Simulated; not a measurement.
MgO (Fm-3m): how ε∞ follows the gap

The empty bands of MgO (Fm-3m) are shifted up rigidly by Δ, and ε∞ is computed for each shift.

The structure is cubic, space group Fm-3m (No. 225). The conventional cell has a = 4.217 Å, b = 4.217 Å, c = 4.217 Å, α = 90.00°, β = 90.00°, γ = 90.00°. Mg on site a is surrounded by 6 O at 2.11 Å. O on site b is surrounded by 6 Mg at 2.11 Å.

Method: PBE, independent particles, k-mesh 10×10×10 with interpolation inside its cells, Gaussian parameter 0.1 eV.

Launch of the response step: `dft run input.yaml --threads 4 --pin off --max-ram 8192MiB --backend cpu --events-out ev --progress --plain --runs-dir out`. The series took 13 s in all, on 4 threads of Intel(R) Xeon(R) Platinum 8488C (Sapphire Rapids) (shared host).

```tsv
Δ (eV)	ε∞
0.00	3.262
0.40	3.185
0.80	3.113
1.20	3.048
1.60	2.986
2.00	?
```

With one effective transition at E₀ and fixed dipole strength, ε∞ − 1 = A/(E₀ + Δ), so 1/(ε∞ − 1) is linear in Δ.

Working, on the rows shown:

| x = Δ (eV) | y = 1/(ε∞ − 1) |
| --- | --- |
| 0 | 0.442087 |
| 0.4 | 0.457666 |
| 0.8 | 0.473261 |
| 1.2 | 0.488281 |
| 1.6 | 0.503525 |

Means: x̄ = 0.8, ȳ = 0.47296. Σ(x − x̄)(y − ȳ) = 0.0614, Σ(x − x̄)² = 1.6. Slope = 0.0614 / 1.6 = 0.03837; intercept = ȳ − slope · x̄ = 0.44227. Turned back into ε∞, the line misses the rows shown by at most 0.0013.

**Question.** What does the fit predict for the withheld row, and how well does it do?

**Answer.** At x = 2 the line gives y = 0.51901, that is 2.927. The run gave 2.928, so the extrapolation is off by 0.0013, 0.4 % of the range in the table.

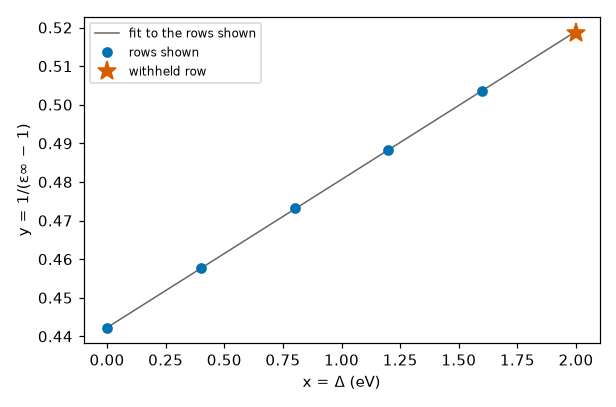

Refitted with all rows, the slope is 0.03825 and the intercept 0.44233. These give E₀ = intercept/slope = 11.6 eV, far above the least direct gap of 4.71 eV: most of the screening comes from transitions well over the edge. Over the first step ε∞ falls by 6 % per eV. The cell comes from an older database entry, whose edges can be off by a per cent or so. Excitons are left out and so are local fields; PBE gaps are as a rule too small.

[Logs are printed without paths, hosts, clocks, repeated set-up lines and the standing remarks that a program may print on its own settings, such as how far it seeks lower states.]
